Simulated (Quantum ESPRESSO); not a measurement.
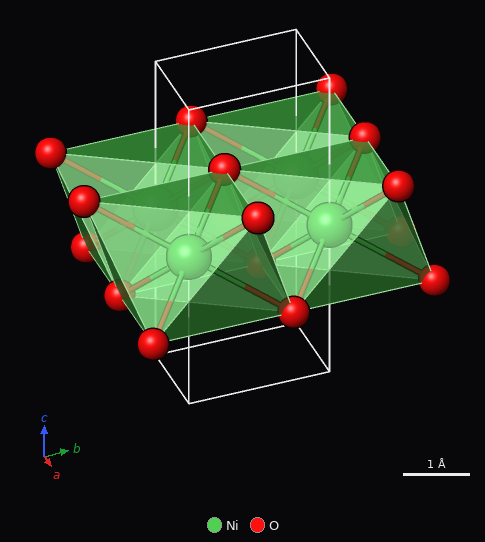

Figure 1. The structure as given in the input (polyhedral view of the cell of the calculation, seen slightly off an axis; polyhedra are completed across the faces of the cell).

# Run report: NiO₂, phonon calculation (part 1 of 2)

NiO₂ (P-3m1, 3 atoms in the cell), computed with Kohn-Sham DFT of a periodic cell, RPBE, unnamed-code NC SR PBE, spin-polarised (Quantum ESPRESSO 7.5).

The structure derives from a Materials Project entry.

Log:
```
This program is part of the open-source Quantum ESPRESSO suite
     for quantum simulation of materials; please cite
         "P. Giannozzi et al., J. Phys.:Condens. Matter 21 395502 (2009);
         "P. Giannozzi et al., J. Phys.:Condens. Matter 29 465901 (2017);
         "P. Giannozzi et al., J. Chem. Phys. 152 154105 (2020);
          URL
     in publications or presentations arising from this work. More details at

     IMPORTANT: XC functional enforced from input :
     Exchange-correlation= RPBE
                           (   1   4  44   4   0   0   0)
     Any further DFT definition will be discarded
     Please, verify this is what you really want

     Message from routine setup:
     using ibrav=0 with symmetry is DISCOURAGED, use correct ibrav instead

     G-vector sticks info
     --------------------
     sticks:   dense  smooth     PW     G-vecs:    dense   smooth      PW
     Sum         793     793    223                29841    29841    4573

     Using Slab Decomposition

     bravais-lattice index     =            0
     lattice parameter (alat)  =       5.2889  a.u.
     unit-cell volume          =     211.4194 (a.u.)^3
     number of atoms/cell      =            3
     number of atomic types    =            2
     number of electrons       =        30.00
     number of Kohn-Sham states=           25
     kinetic-energy cutoff     =     103.0000  Ry
     charge density cutoff     =     412.0000  Ry
     scf convergence threshold =      6.0E-10
     mixing beta               =       0.3000
     number of iterations used =            8  plain     mixing
     Exchange-correlation= RPBE
                           (   1   4  44   4   0   0   0)

     celldm(1)=   5.288931  celldm(2)=   0.000000  celldm(3)=   0.000000
     celldm(4)=   0.000000  celldm(5)=   0.000000  celldm(6)=   0.000000

     crystal axes: (cart. coord. in units of alat)
               a(1) = (   1.000000   0.000000   0.000000 )
               a(2) = (  -0.500000   0.866025   0.000000 )
               a(3) = (   0.000000   0.000000   1.650101 )

     reciprocal axes: (cart. coord. in units 2 pi/alat)
               b(1) = (  1.000000  0.577350 -0.000000 )
               b(2) = (  0.000000  1.154701  0.000000 )
               b(3) = (  0.000000 -0.000000  0.606023 )

     PseudoPot. # 1 for Ni read from file:
     Ni.upf
     Pseudo is Norm-conserving + core correction, Zval = 18.0
    unnamed make-channels, of a published file: Generated using ONCVPSP code by D. R.
     Using radial grid of 1372 points,  6 beta functions with:
                l(1) =   0
                l(2) =   0
                l(3) =   1
                l(4) =   1
                l(5) =   2
                l(6) =   2

     PseudoPot. # 2 for O  read from file:
     O.upf
     Pseudo is Norm-conserving + core correction, Zval =  6.0
    unnamed make-channels, of a published file: Generated using ONCVPSP code by D. R.
     Using radial grid of  936 points,  5 beta functions with:
                l(1) =   0
                l(2) =   0
                l(3) =   1
                l(4) =   1
                l(5) =   2

     atomic species   valence    mass     pseudopotential
     Ni               18.00    58.69340     Ni( 1.00)
     O                 6.00    15.99900     O ( 1.00)

     Starting magnetic structure
     atomic species   magnetization
     Ni              0.056
     O               0.000

     12 Sym. Ops., with inversion, found

   Cartesian axes

     site n.     atom                  positions (alat units)
         1        Ni     tau(   1) = (   0.0000000   0.0000000   0.8250505  )
         2        O      tau(   2) = (  -0.0000000   0.5773503   0.4850654  )
         3        O      tau(   3) = (   0.5000000   0.2886751   1.1650357  )

     number of k points=     5  Fermi-Dirac smearing, width (Ry)=  0.0037
                       cart. coord. in units 2pi/alat
        k(    1) = (   0.0000000   0.0000000   0.1515059), wk =   0.0625000
        k(    2) = (   0.0000000   0.2886751   0.1515059), wk =   0.1875000
        k(    3) = (   0.0000000  -0.5773503   0.1515059), wk =   0.1875000
        k(    4) = (   0.2500000   0.4330127   0.1515059), wk =   0.3750000
        k(    5) = (   0.0000000   0.2886751  -0.1515059), wk =   0.1875000

     Dense  grid:    29841 G-vectors     FFT dimensions: (  36,  36,  60)

     Generating pointlists ...
     new r_m :   0.2764 (alat units)  1.4618 (a.u.) for type    1
     new r_m :   0.2764 (alat units)  1.4618 (a.u.) for type    2

     Initial potential from superposition of free atoms

     starting charge      29.9998, renormalised to      30.0000
     Starting wfcs are   18 randomized atomic wfcs +    7 random wfcs

     Self-consistent Calculation

     iteration #  1     ecut=   103.00 Ry     beta= 0.30
     Davidson diagonalization with overlap
     ethr =  1.00E-02,  avg # of iterations =  4.8

     total energy              =    -408.68225159 Ry
     estimated scf accuracy    <       0.88101722 Ry

     total magnetization       =     0.00 Bohr mag/cell
     absolute magnetization    =     0.28 Bohr mag/cell

     iteration #  2     ecut=   103.00 Ry     beta= 0.30
     Davidson diagonalization with overlap
     ethr =  2.94E-03,  avg # of iterations =  1.3

     total energy              =    -408.76757248 Ry
     estimated scf accuracy    <       1.42233294 Ry

     total magnetization       =     0.11 Bohr mag/cell
     absolute magnetization    =     0.23 Bohr mag/cell

     iteration #  3     ecut=   103.00 Ry     beta= 0.30
     Davidson diagonalization with overlap
     ethr =  2.94E-03,  avg # of iterations =  1.0

     total energy              =    -408.93009868 Ry
     estimated scf accuracy    <       0.05064879 Ry

     total magnetization       =     0.00 Bohr mag/cell
     absolute magnetization    =     0.26 Bohr mag/cell

     iteration #  4     ecut=   103.00 Ry     beta= 0.30
     Davidson diagonalization with overlap
     ethr =  1.69E-04,  avg # of iterations =  1.1

     total energy              =    -408.93412153 Ry
     estimated scf accuracy    <       0.00714016 Ry

     total magnetization       =     0.00 Bohr mag/cell
     absolute magnetization    =     0.19 Bohr mag/cell

     iteration #  5     ecut=   103.00 Ry     beta= 0.30
     Davidson diagonalization with overlap
     ethr =  2.38E-05,  avg # of iterations =  2.7

     total energy              =    -408.93451072 Ry
     estimated scf accuracy    <       0.00064066 Ry

     total magnetization       =     0.00 Bohr mag/cell
     absolute magnetization    =     0.11 Bohr mag/cell

     iteration #  6     ecut=   103.00 Ry     beta= 0.30
     Davidson diagonalization with overlap
     ethr =  2.14E-06,  avg # of iterations =  2.6

     total energy              =    -408.93468017 Ry
     estimated scf accuracy    <       0.00015241 Ry

     total magnetization       =     0.00 Bohr mag/cell
     absolute magnetization    =     0.08 Bohr mag/cell

     iteration #  7     ecut=   103.00 Ry     beta= 0.30
     Davidson diagonalization with overlap
     ethr =  5.08E-07,  avg # of iterations =  1.0

     total energy              =    -408.93473193 Ry
     estimated scf accuracy    <       0.00004144 Ry

     total magnetization       =     0.00 Bohr mag/cell
     absolute magnetization    =     0.05 Bohr mag/cell

     iteration #  8     ecut=   103.00 Ry     beta= 0.30
     Davidson diagonalization with overlap
     ethr =  1.38E-07,  avg # of iterations =  1.6

     total energy              =    -408.93475763 Ry
     estimated scf accuracy    <       0.00000858 Ry

     total magnetization       =     0.00 Bohr mag/cell
     absolute magnetization    =     0.02 Bohr mag/cell

     iteration #  9     ecut=   103.00 Ry     beta= 0.30
     Davidson diagonalization with overlap
     ethr =  2.86E-08,  avg # of iterations =  2.0

     total energy              =    -408.93476592 Ry
     estimated scf accuracy    <       0.00000114 Ry

     total magnetization       =    -0.00 Bohr mag/cell
     absolute magnetization    =     0.01 Bohr mag/cell

     iteration # 10     ecut=   103.00 Ry     beta= 0.30
     Davidson diagonalization with overlap
     ethr =  3.79E-09,  avg # of iterations =  2.0

     total energy              =    -408.93476662 Ry
     estimated scf accuracy    <       0.00000025 Ry

     total magnetization       =    -0.00 Bohr mag/cell
     absolute magnetization    =     0.00 Bohr mag/cell

     iteration # 11     ecut=   103.00 Ry     beta= 0.30
     Davidson diagonalization with overlap
     ethr =  8.19E-10,  avg # of iterations =  1.9

     total energy              =    -408.93476671 Ry
     estimated scf accuracy    <       0.00000004 Ry

     total magnetization       =    -0.00 Bohr mag/cell
     absolute magnetization    =     0.00 Bohr mag/cell

     iteration # 12     ecut=   103.00 Ry     beta= 0.30
     Davidson diagonalization with overlap
     ethr =  1.30E-10,  avg # of iterations =  2.0

     total energy              =    -408.93476672 Ry
     estimated scf accuracy    <          3.5E-09 Ry

     total magnetization       =    -0.00 Bohr mag/cell
     absolute magnetization    =     0.00 Bohr mag/cell

     iteration # 13     ecut=   103.00 Ry     beta= 0.30
     Davidson diagonalization with overlap
     ethr =  1.18E-11,  avg # of iterations =  1.5

     total energy              =    -408.93476672 Ry
     estimated scf accuracy    <          1.5E-09 Ry

     total magnetization       =    -0.00 Bohr mag/cell
     absolute magnetization    =     0.00 Bohr mag/cell

     iteration # 14     ecut=   103.00 Ry     beta= 0.30
     Davidson diagonalization with overlap
     ethr =  4.95E-12,  avg # of iterations =  2.0

     Magnetic moment per site  (integrated on atomic sphere of radius R)
     atom   1 (R=0.276)  charge= 15.0835  magn= -0.0000
     atom   2 (R=0.276)  charge=  5.1162  magn=  0.0000
     atom   3 (R=0.276)  charge=  5.1162  magn=  0.0000

     End of self-consistent calculation

 ------ SPIN UP ------------

          k = 0.0000 0.0000 0.1515 (  3754 PWs)   bands (ev):

   -96.7772 -57.1981 -57.1981 -56.9541 -12.1062  -9.8542   1.9893   1.9893
     2.0082   5.3782   5.3782   6.0177   6.3277   6.3277   7.2805   9.6209
     9.6209  16.0817  18.5281  22.2385  27.3630  27.3630  29.9721  31.4456
    31.4456

          k = 0.0000 0.2887 0.1515 (  3735 PWs)   bands (ev):

   -96.7749 -57.2230 -57.2042 -56.9505 -11.3804  -9.8954   1.7413   2.4053
     2.6559   3.4929   4.5155   5.9814   6.5144   6.6203   6.9819   8.7532
     9.4255  17.9072  20.3919  23.0657  24.0733  26.1684  28.3802  28.9550
    31.7311

          k = 0.0000-0.5774 0.1515 (  3726 PWs)   bands (ev):

   -96.7727 -57.2479 -57.2102 -56.9470 -10.2812 -10.1950   0.8801   2.6485
     2.7851   3.6674   4.7208   5.5393   5.7731   5.8350   6.4458   8.9907
     9.5124  19.7429  20.7635  22.3232  24.0811  25.1143  26.1264  28.3792
    32.0098

          k = 0.2500 0.4330 0.1515 (  3725 PWs)   bands (ev):

   -96.7727 -57.2385 -57.2197 -56.9470 -10.4780  -9.9991   1.7625   1.9197
     2.9134   3.5830   3.9150   5.2585   5.9544   6.3269   6.9929   8.8080
     9.0107  20.4151  21.9075  22.4877  23.6787  25.1892  25.8035  26.9054
    31.2397

          k = 0.0000 0.2887-0.1515 (  3735 PWs)   bands (ev):

   -96.7749 -57.2230 -57.2042 -56.9505 -11.3868  -9.8847   1.6723   2.3825
     2.6997   3.4440   4.5526   5.9840   6.6138   6.6485   7.2554   8.3991
     9.3683  18.2146  20.3467  22.7990  23.9158  26.5635  27.8586  28.5286
    31.4591

 ------ SPIN DOWN ----------

          k = 0.0000 0.0000 0.1515 (  3754 PWs)   bands (ev):

   -96.7772 -57.1981 -57.1981 -56.9540 -12.1062  -9.8542   1.9893   1.9893
     2.0082   5.3782   5.3782   6.0177   6.3277   6.3277   7.2805   9.6209
     9.6209  16.0817  18.5281  22.2385  27.3629  27.3629  29.9721  31.4456
    31.4456

          k = 0.0000 0.2887 0.1515 (  3735 PWs)   bands (ev):

   -96.7749 -57.2231 -57.2042 -56.9505 -11.3804  -9.8954   1.7413   2.4053
     2.6559   3.4929   4.5156   5.9814   6.5144   6.6204   6.9818   8.7532
     9.4255  17.9072  20.3918  23.0657  24.0732  26.1684  28.3802  28.9550
    31.7311

          k = 0.0000-0.5774 0.1515 (  3726 PWs)   bands (ev):

   -96.7727 -57.2480 -57.2102 -56.9469 -10.2812 -10.1950   0.8801   2.6485
     2.7851   3.6674   4.7209   5.5393   5.7731   5.8350   6.4458   8.9907
     9.5124  19.7429  20.7635  22.3232  24.0811  25.1143  26.1264  28.3792
    32.0098

          k = 0.2500 0.4330 0.1515 (  3725 PWs)   bands (ev):

   -96.7727 -57.2385 -57.2197 -56.9469 -10.4780  -9.9991   1.7625   1.9197
     2.9134   3.5830   3.9150   5.2585   5.9544   6.3269   6.9929   8.8080
     9.0107  20.4151  21.9075  22.4877  23.6787  25.1892  25.8035  26.9054
    31.2397

          k = 0.0000 0.2887-0.1515 (  3735 PWs)   bands (ev):

   -96.7749 -57.2231 -57.2042 -56.9505 -11.3868  -9.8847   1.6722   2.3825
     2.6997   3.4440   4.5527   5.9840   6.6138   6.6485   7.2554   8.3991
     9.3683  18.2146  20.3467  22.7990  23.9158  26.5635  27.8586  28.5286
    31.4591

     the Fermi energy is     7.8384 ev

!    total energy              =    -408.93476673 Ry
     estimated scf accuracy    <          1.2E-10 Ry
     smearing contrib. (-TS)   =      -0.00000046 Ry
     internal energy E=F+TS    =    -408.93476626 Ry

     The total energy is F=E-TS. E is the sum of the following terms:
     one-electron contribution =    -333.41349716 Ry
     hartree contribution      =     180.42145752 Ry
     xc contribution           =     -62.32270668 Ry
     ewald contribution        =    -193.62001995 Ry

     total magnetization       =    -0.00 Bohr mag/cell
     absolute magnetization    =     0.00 Bohr mag/cell

     convergence has been achieved in  14 iterations

     Forces acting on atoms (cartesian axes, Ry/au):

     atom    1 type  1   force =     0.00000000    0.00000000    0.00000000
     atom    2 type  2   force =    -0.00000000   -0.00000000   -0.00633096
     atom    3 type  2   force =     0.00000000    0.00000000    0.00633096

     Total force =     0.008953     Total SCF correction =     0.000018

     Computing stress (Cartesian axis) and pressure

          total   stress  (Ry/bohr**3)                   (kbar)     P=       78.65
   0.00062834   0.00000000   0.00000000           92.43        0.00        0.00
   0.00000000   0.00062834   0.00000000            0.00       92.43        0.00
   0.00000000   0.00000000   0.00034736            0.00        0.00       51.10

=------------------------------------------------------------------------------=
   JOB DONE.
=------------------------------------------------------------------------------=
```

A run of the RPBE phonon calculation behind this took 10 min of wall time on one thread of Arm Neoverse V2. The host was shared with other jobs.
